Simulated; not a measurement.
# Charge states of Ge_Ca in CaF₂

Ge on a Ca site (Ge_Ca) in CaF₂ (Fm3̄m), in a supercell of 81 atoms. The total energies were computed with PBEsol. Formation energies are given with chemical potentials of the pure elements. For Ca that is the Ca-rich limit. Other conditions shift all charge states alike, by an amount that depends on the compounds of Ge too. Each straight piece belongs to one charge state, whose charge is the slope; dots mark the transition levels.

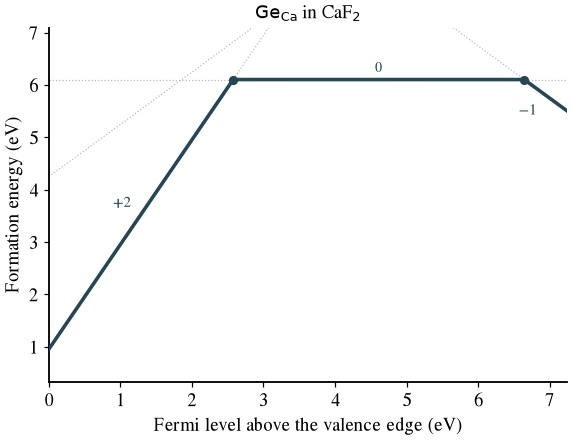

**Which charge state is the lowest with the Fermi level 4.3 eV above the valence edge, and what does the defect cost there?** 0, at 6.10 eV.

**Where is the level ε(+2/0)?** 2.58 eV above the valence edge, which is 4.67 eV below the conduction edge.

**Does it act as a donor or an acceptor when the Fermi level is in the middle of the gap?** Neither: it is neutral there.

Charge states from +2 to −1 were run. Charged states carry corrections for the periodic images and the potential's zero, of up to 0.62 eV. The gap of 7.25 eV is that of PBEsol, which is as a rule too small; with a hybrid functional levels can move by an eV or more too. The chemical potential of Ge is that of the pure element; where a compound with the host's elements holds it more firmly, the true limit is lower, which raises all these energies alike and leaves the levels alone.

Measured cost of this study's runs, whether or not they are used above, all on 4 threads of Arm Neoverse V2, shared host:

| run | level | formula | atoms | charge | k-mesh | cutoff | runs | wall time |
| --- | --- | --- | --- | --- | --- | --- | --- | --- |
| relaxation of atoms | PBEsol, spin-polarised | Ca26GeF54 | 81 | -1 | 1×1×1 | 420 eV | 1 | 5.9 min |
| relaxation of atoms | PBEsol | Ca26GeF54 | 81 | 0 | 1×1×1 | 420 eV | 1 | 92 s |
| relaxation of atoms | PBEsol, spin-polarised | Ca26GeF54 | 81 | +1 | 1×1×1 | 420 eV | 1 | 3.9 min |
| relaxation of atoms | PBEsol | Ca26GeF54 | 81 | +2 | 1×1×1 | 420 eV | 1 | 4.3 min |
| relaxation of atoms | PBEsol, spin-polarised | Ca26GeF54 | 81 | +2 | 1×1×1 | 420 eV | 1 | 14 min |
| relaxation of atoms | PBEsol | CaF2 | 3 in the unit cell | 0 | 1×1×1 | 420 eV | 1 | 23 s |
| SCF and bands | PBEsol | CaF2 | 3 | 0 | 9×9×9 | 420 eV | 2 | 0.87 to 0.88 s each |
| SCF and fields at the nuclei, from a saved state | PBEsol, spin-polarised | Ca26GeF54 | 81 | -1 | 2×2×2 | 420 eV | 1 | 5.1 min |
| SCF, from a saved state | PBEsol | Ca26GeF54 | 81 | 0 | 2×2×2 | 420 eV | 5 | 2.1 to 2.5 min each |
| SCF and fields at the nuclei, from a saved state | PBEsol, spin-polarised | Ca26GeF54 | 81 | +1 | 2×2×2 | 420 eV | 1 | 4.9 min |
| SCF, from a saved state | PBEsol | Ca26GeF54 | 81 | +2 | 2×2×2 | 420 eV | 1 | 2.1 min |
| SCF and fields at the nuclei, from a saved state | PBEsol, spin-polarised | Ca26GeF54 | 81 | +2 | 2×2×2 | 420 eV | 1 | 5 min |
| SCF | PBEsol | CaF2 | 81 | 0 | 2×2×2 | 420 eV | 1 | 40 s |
| place-levels (post-processing) | PBEsol | Ca26GeF54 | 81 | 0 | – | – | 1 | 0.68 s |

Each time is that of one step. Some steps read the files of earlier runs, which need not all be listed here.
